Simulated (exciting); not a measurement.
# X-ray absorption near the Ta L₃ edge of Li₃TaO₄ from the Bethe–Salpeter equation

Li₃TaO₄ (space group I4/mmm, No. 139); a = 4.130 Å and c = 8.718 Å. The absorbing Ta atom has six O at 1.94 to 2.06 Å as nearest neighbours. The all-electron program exciting solved the Bethe–Salpeter equation for the Ta L₃ edge on LDA bands, with 32 empty bands on 3 × 3 × 4 k-points and a Lorentzian half width of 2.44 eV. The curves differ in how much of the interaction between the excited electron and the core hole they keep.

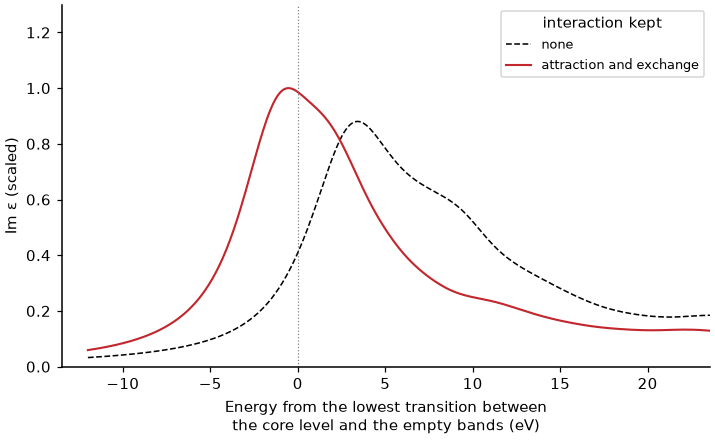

In the range drawn the curve without any interaction is highest at 3.4 eV, the one with the full interaction at −0.5 eV. Of the absorption drawn, the part below 3 eV rises from 29 to 59 %: the attraction between the electron and the hole moves weight down. The maximum at −0.5 eV lies under the onset: there the electron is bound to the core hole. On 36 k-points such energies aren't converged. Small wiggles at higher energy come partly from the coarse mesh. Absolute edge energies aren't given, since Kohn–Sham levels miss them by far. The structure is taken as given: this run doesn't tell whether it is the form that the compound takes at room conditions.

Values given without a source come from calculations.

Wall times in the study that this comes from, which may hold more runs than are used here (exciting, LDA, LAPW, Li3TaO4, 8 atoms), on shared hosts:

| run | k-mesh | empty bands | hardware | runs | wall time |
| --- | --- | --- | --- | --- | --- |
| SCF | 4×4×4 | – | 4 MPI ranks of Intel Xeon at 2.70GHz | 2 | 1.9 to 2 min each |
| core-level BSE | 3×3×4 | 32 | 4 MPI ranks of Intel Xeon at 2.70GHz | 1 | 50 min |
| independent-particle core spectrum, from stored matrix elements | 3×3×4 | 32 | 4 threads of Intel Xeon at 2.70GHz | 1 | 3 s |

Each time is that of one step. Some steps read the files of earlier runs, which need not all be listed here.
